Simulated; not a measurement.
# Charge state +1 of H_i (antibonding, by N) in GaN (P6_3mc), part 2 of 2

Aim: the structure, spin and electronic states of H_i (antibonding, by N) in GaN (P6_3mc) with charge +1. The model is a cell of 72 host atoms with 1 H put in.

Plane-wave PAW DFT, r2SCAN and PBEsol; relaxation and single points of a defect supercell at fixed charge in a uniform background.

So far: The starting structure; Relaxation, r2SCAN.

## 3. Single point

Level of this step: plane-wave PAW DFT, r2SCAN; single point of a charged defect supercell on the structure relaxed with r2SCAN; PAW set soft_1.

Defect states can disperse in a cell of this size, so the energy is taken again at a 2×2×2 shifted mesh, on the relaxed structure. This run also reports how far each state near the gap is spread.

The sampling is now a 2×2×2 shifted mesh.

qp1.point/input.yaml

```yaml
crystal:
  checkpoint: "../qp1.relax.run"
  host: checkpoint
total_charge: 1
basis:
  ecutwfc: 500
  xc_grid: 2
hamiltonian:
  xc: r2scan
  pseudopotentials: { kind: paw, paw: { folder: soft_1 } }
kpoints:
  mp_grid: { grid: [2, 2, 2], shift: [0.5, 0.5, 0.5] }
scf:
  occupations: { method: fermi_dirac, width: 0.01 }
  max_iter: 80
output:
  forces: true
  eigenvalues: true
  charged_corrections:
    epsilon: [5.83, 5.83, 6.02]
    static_epsilon: [10.1, 10.1, 11.19]
    defect_position: [0.614274, 0.561881, 0.405413]
  eigenstates: { localisation: true }
  populations: true
  band_densities: [{ bands: [v1, v1] }, { bands: [c1, c1] }]
  write_density: true
  write_potential: true
  volumetric_format: npy
  elf: true
checkpoint:
  read: "../qp1.relax.run"
  write: "../qp1.point.run"
  compress: false
  write_wavefunctions: false
  write_every: 100000
```

Launch:

```sh
> dft run input.yaml --threads 4 --pin off --max-ram 15073MiB --backend cpu --events-out ev --progress --plain --runs-dir out
```

Numbers of over 12 decimals in the logs are rounded to 6 here.

The log of the run:

```text
[...]
crystal.checkpoint: the structure is that of <dir>, a `relax` run, at its step 5: its result, under r2scan at a charge of 1 e; 73 atoms read, 0 with a starting moment; crystal.structure_sha256 for this input is
[...]
Crystal: 73 atoms, lattice volume = 818.845 Å³
Basis set: ecut = 500 eV, 20899 PW (Γ), exchange–correlation on 144×144×160 points (8 copies of the dense FFT grid, shifted against one another)
Bands: 397, of which v1, the nominal top of the filled ones, is band 324 counted from 1 (323 counted from 0)
Symmetry: 1 space group operations
[...]
k-points: 4 of 8 (time reversal used)
[...]
Stability of the state it starts from, as read at its close in the unpolarized treatment: not read negative (Ritz values of 1 − χ₀K, real part plus size of imaginary part, from 1.2 to 1.4, by its mixing steps under no symmetry)
[...]
SCF iter   7: F=-150375.583036 eV  HF=-150375.583036 eV  |F-HF|=2.91e-8  |Δ(HF+E_count)|=   7.47e-8  Δρ=2.53e-6  dr2=4.63e-8  dr2_τ=6.21e-9  ethr=1.54e-11  ⟨swp⟩=7.8  Hψ=11143  notcnv=0
SCF 1 converged in 7 iterations: F = -150375.583036 eV  dr2 = 4.63e-8
[...]
SCF converged after 7 iterations
Free energy (F): -150375.583036 eV
[...]
Internal energy: -150375.583036 eV  (E = F + TS)
E sigma→0 (E₀):  -150375.583036 eV
Fermi energy:    11.018996 eV
[...]
--- Forces (eV/Å), atoms counted from 1 ---
  atom   1  Ga    -0.00934853    -0.00277508    -0.00170916
  atom   2  Ga     0.00140677    -0.01053567     0.00711299
  [... 30 atoms left out ...]
  atom  33  Ga    -0.00634402     0.00360986     0.01366382
  atom  34  Ga     0.00328902    -0.00786568    -0.00218431
  atom  35  N     -0.04852770     0.14110491    -0.11202387
  atom  36  N     -0.01193806     0.00757752    -0.00481594
  [... 6 atoms left out ...]
  atom  43  N      0.01200963    -0.01516205    -0.00868838
  [... 14 atoms left out ...]
  atom  58  Ga     0.02073912     0.00178804     0.00751829
  [... 1 atom left out ...]
  atom  60  N     -0.01664545    -0.00466736    -0.00845485
  [... 5 atoms left out ...]
  atom  66  Ga     0.01498868    -0.00854629     0.00322509
  atom  67  N      0.05524533    -0.00148680     0.02627083
  [... 5 atoms left out ...]
  atom  73  H     -0.02868207    -0.12383081     0.04785440
  max |Σ_I F_I| component: 9.46e-3 eV/Å
[...]
F Makov-Payne    = n/a  (the rows are of the electrons' constant alone; dft place-levels tells what screens the charge)
[...]
--- Band table (eV) ---
[...]
[... further k-points left out ...]
--- Löwdin populations: 73 sites ---
  site symbol       q [e]
     0     Ga     12.1356
     1     Ga     12.1361
  [... 30 atoms left out ...]
    32     Ga     12.1332
    33     Ga     12.1338
    34      N      5.7960
    35      N      5.8143
  [... 6 atoms left out ...]
    42      N      5.8164
  [... 14 atoms left out ...]
    57     Ga     12.1333
  [... 1 atom left out ...]
    59      N      5.8144
  [... 5 atoms left out ...]
    65     Ga     12.1484
    66      N      5.8166
  [... 5 atoms left out ...]
    72      H      0.6934
  spilling = 0.001729 (of n_electrons = 648.000000)
--- Band densities, each state counted as filled ---
  window                                       electrons  max residual (eV)  cut levels
  bands: [v1, v1]                               2.000000             1.2e-9           0
  bands: [c1, c1]                               2.000000             1.4e-4           0
```

It took 2.6 min on 4 threads of Arm Neoverse V2, shared host; peak memory 7.2 GiB.

Under r2SCAN at a 2×2×2 shifted mesh the largest force component on this structure is 0.14 eV/Å, so it isn't at rest in these settings.

From eigenstates.tsv, first k-point; energies on the run's zero. The participation number counts the atoms that a state is spread over, of 73; bands count from 0.

```csv
spin,band,energy (eV),occupation,participation,largest share on,share
both,318,8.828,2.00,39.2,N71,0.05
both,319,8.865,2.00,41.9,N31,0.05
both,320,8.885,2.00,47.6,N47,0.03
both,321,8.931,2.00,42.5,N12,0.04
both,322,9.133,2.00,45.5,N55,0.03
both,323,9.193,2.00,44.4,N23,0.04
both,324,13.285,0.00,66.0,Ga26,0.03
both,325,13.975,0.00,32.1,Ga26,0.12
both,326,14.122,0.00,62.3,N43,0.03
both,327,14.230,0.00,57.5,Ga26,0.04
both,328,14.351,0.00,62.9,Ga34,0.03
```

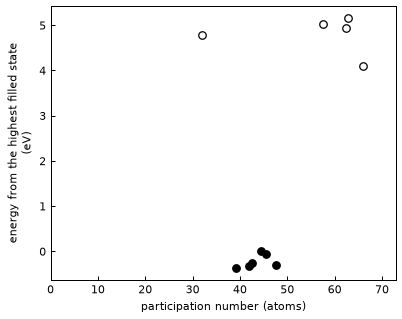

States next to the filling edge at the first k-point: energy against spread. Filled marks are occupied, open marks empty.

Under r2SCAN at the first k-point of a 2×2×2 shifted mesh, the highest filled state is spread over 44 of 73 atoms, and the lowest empty one, 4.09 eV above it, is spread over 66 of 73 atoms.

Valence electrons by atom (Löwdin), nearest atoms first, with the excess over far atoms of the same element, which can also hold differences between inequivalent host sites (the log counts sites from 0):

```csv
atom,distance from the centre (Å),electrons,excess
H73,0.14,0.693,-
N35,0.89,5.796,-0.017
Ga58,2.02,12.133,-0.005
Ga34,2.02,12.134,-0.005
Ga33,2.05,12.133,-0.005
N67,2.40,5.817,0.004
N43,2.42,5.816,0.004
N60,2.77,5.814,0.002
```

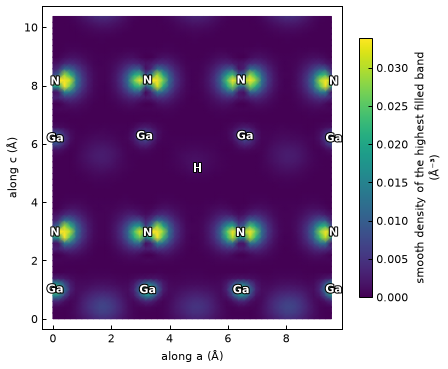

Smooth density of the highest filled band in the ac plane at fractional y = 0.562, through the centre, with atoms of Ga and N and H within 0.45 Å of it.

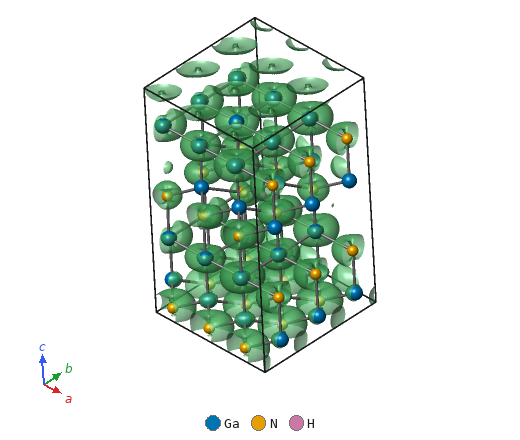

Surface of smooth density of the highest filled band = 0.0052 Å⁻³, which holds about 70 % of the integral of its size.

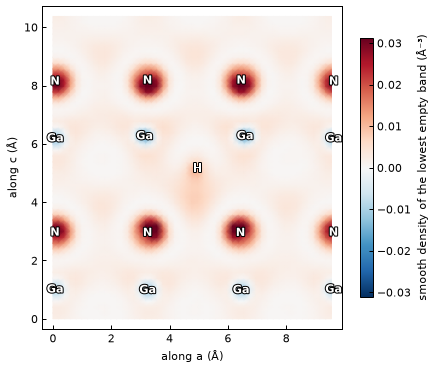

Smooth density of the lowest empty band in the ac plane at fractional y = 0.562, through the centre, with atoms of Ga and N and H within 0.45 Å of it.

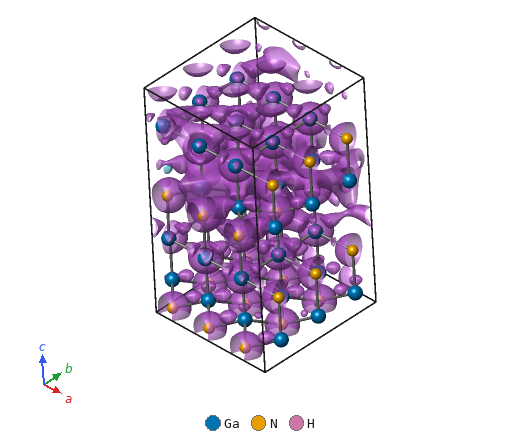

Surfaces of smooth density of the lowest empty band = ±0.0033 Å⁻³, which hold about 50 % of the integral of its size. The two colours are the two signs.

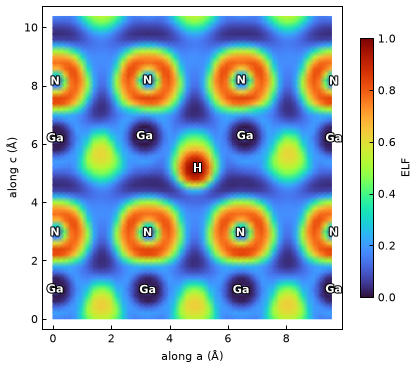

ELF in the ac plane at fractional y = 0.562, through the centre, with atoms of Ga and N and H within 0.45 Å of it. It is the smooth field of the valence electrons, not physical close to the nuclei.

## 4. Single point, PBEsol

PBEsol on the same structure is run to see how far the result rests on the functional, though not on the errors that semilocal functionals share. This run also reports how far each state near the gap is spread.

qp1.pbesol/input.yaml, as its differences from qp1.point/input.yaml of step 3:

```diff
@@ -5,7 +5,7 @@
 basis:
-  ecutwfc: 500
+  ecutwfc: 420
   xc_grid: 2
 hamiltonian:
-  xc: r2scan
-  pseudopotentials: { kind: paw, paw: { folder: soft_1 } }
+  xc: pbesol
+  pseudopotentials: { kind: paw, paw: { folder: soft_1 }, xc_functional: pbe }
 kpoints:
@@ -28,6 +28,4 @@
   volumetric_format: npy
-  elf: true
 checkpoint:
-  read: "../qp1.relax.run"
-  write: "../qp1.point.run"
+  write: "../qp1.pbesol.run"
   compress: false
```

The log of the run:

```text
[...]
Crystal: 73 atoms, lattice volume = 818.845 Å³
Basis set: ecut = 420 eV, 15995 PW (Γ), exchange–correlation on 128×128×144 points (8 copies of the dense FFT grid, shifted against one another)
Bands: 397, of which v1, the nominal top of the filled ones, is band 324 counted from 1 (323 counted from 0)
Symmetry: 1 space group operations
[...]
k-points: 4 of 8 (time reversal used)
[...]
SCF iter   1: F=—  HF=-148471.167988 eV  |F-HF|=—  |Δ(HF+E_count)|=         —  Δρ=1.09e-1  dr2=8.04e1  ethr=3.10e-3  ⟨swp⟩=4.2  Hψ=5013  notcnv=0  defer=32
[...]
SCF iter  11: F=-148447.984054 eV  HF=-148447.984054 eV  |F-HF|=2.95e-8  |Δ(HF+E_count)|=   3.31e-7  Δρ=2.85e-6  dr2=5.48e-8  ethr=1.54e-11  ⟨swp⟩=14.0  Hψ=13722  notcnv=0
SCF 1 converged in 11 iterations: F = -148447.984054 eV  dr2 = 5.48e-8
[...]
SCF converged after 11 iterations
Free energy (F): -148447.984054 eV
[...]
atom  67  N      0.02745867    -0.00778028     0.00471658
  [... 5 atoms left out ...]
  atom  73  H     -0.02228145     0.46368496    -0.15753311
  max |Σ_I F_I| component: 6.75e-5 eV/Å
[...]
--- Band table (eV) ---
[...]
[... further k-points left out ...]
--- Löwdin populations: 73 sites ---
  site symbol       q [e]
     0     Ga     12.2134
     1     Ga     12.2137
  [... 30 atoms left out ...]
    32     Ga     12.2122
    33     Ga     12.2119
    34      N      5.7331
    35      N      5.7398
  [... 6 atoms left out ...]
    42      N      5.7418
  [... 14 atoms left out ...]
    57     Ga     12.2115
  [... 1 atom left out ...]
    59      N      5.7399
  [... 5 atoms left out ...]
    65     Ga     12.2264
    66      N      5.7420
  [... 5 atoms left out ...]
    72      H      0.6882
  spilling = 0.001528 (of n_electrons = 648.000000)
--- Band densities, each state counted as filled ---
  window                                       electrons  max residual (eV)  cut levels
  bands: [v1, v1]                               2.000000             2.0e-9           0
  bands: [c1, c1]                               2.000000             5.5e-5           0
[key lines of the parts left out:]
Fermi energy:    10.926012 eV
```

Elapsed: 2 min, on 4 threads; peak memory 5.6 GiB; 7.6 min of CPU time.

Under PBEsol at a 2×2×2 shifted mesh the largest force component on this structure is 0.46 eV/Å, so it isn't at rest in these settings.

Under PBEsol at the first k-point of a 2×2×2 shifted mesh, the highest filled state is spread over 45 of 73 atoms, and the lowest empty one, 3.60 eV above it, is spread over 65 of 73 atoms.

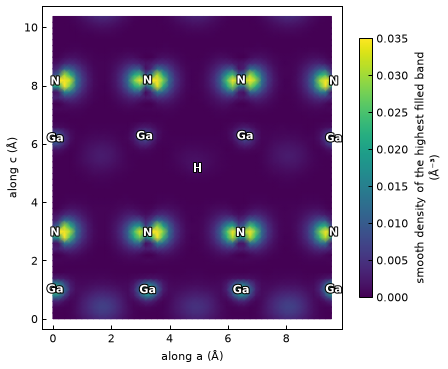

Smooth density of the highest filled band in the ac plane at fractional y = 0.562, through the centre, with atoms of Ga and N and H within 0.45 Å of it.

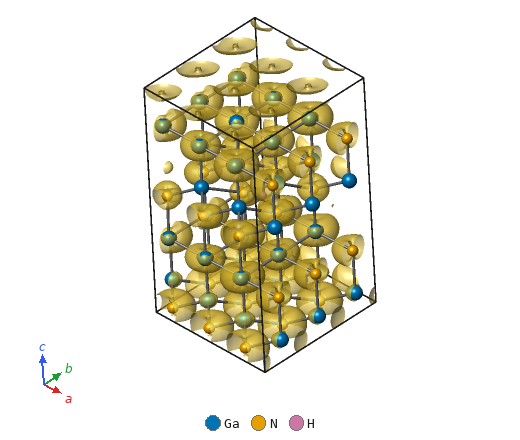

Surface of smooth density of the highest filled band = 0.0052 Å⁻³, which holds about 70 % of the integral of its size.

From the caveats of place-levels on the r2SCAN run of this state at a 2×2×2 shifted mesh, each cut to its opening words:

- charge +1: it parts from the run at its places by a charge that spreads by about 3.7 Å along one vector (1.4 Å or more is wide), by its potential at epsilon [5.83, 5.83, [...]

## 5. Outcome

```
charge                                                                 : +1
total moment                                                           : none, the run has no spin polarisation
energy gained in the first finished relaxation of this state as set up : 2.89 eV, from the start as set up
largest displacement from the places given at the start (r2SCAN)       : 0.17 Å
neighbours of H73 (r2SCAN)                                             : N 1.03, Ga 2.05, Ga 2.07, Ga 2.07, N 2.31, N 2.34 Å
highest filled state at the first k-point (r2SCAN, 2×2×2 shifted mesh) : spread over 44 of 73 atoms
lowest empty state at the first k-point (r2SCAN, 2×2×2 shifted mesh)   : 4.09 eV above it, spread over 66 of 73 atoms
highest filled state at the first k-point (PBEsol, 2×2×2 shifted mesh) : spread over 45 of 73 atoms
lowest empty state at the first k-point (PBEsol, 2×2×2 shifted mesh)   : 3.60 eV above it, spread over 65 of 73 atoms
```

**Reading.** At charge +1 the cell relaxes by 2.89 eV from its start (a figure that depends in part on that start) in its first finished relaxation; after the last one (r2SCAN) atoms stand up to 0.17 Å from the places given at the start; at the first k-point (r2SCAN, 2×2×2 shifted mesh) the highest filled state is spread over 44 of 73 atoms and the lowest empty one lies 4.09 eV above it. place-levels (r2SCAN) holds charge +1 at 0 μB, and puts (+1/0) at 3.07 eV above the valence top, with a gap of 2.35 eV. The energy fell by 2.891 eV from the randomly displaced start; against the sites as typed, Ga33 ends farthest off, by 0.17 Å, once the mean shift is taken out. Under r2SCAN at a 2×2×2 shifted mesh the largest force component on this structure is 0.14 eV/Å, so it isn't at rest in these settings. Against a neutral run at the same places, place-levels reads the difference in charge as wide (3.65 Å where it is widest against the cell, wide from 1.43 Å); the carrier so read can be that of either run. Keep in mind (r2SCAN results): r2SCAN makes the gap too small and tends to spread out bound carriers; force components of up to 0.14 eV/Å remain in a run at the final settings.

[Logs are printed without paths, hosts, clocks, repeated set-up lines and the standing remarks that a program may print on its own settings, such as how far it seeks lower states.]

[Hosts, paths, dates, database ids (printed as entryN), source tags and the programs' standing remarks are cut or masked in the printed files.]

[A defect's name tells the site on which it was built; relaxed atoms can leave that site.]

[For some hosts the program warned that the k-mesh of the response run may be too coarse for force constants and the static dielectric constant; such warnings are not shown here.]
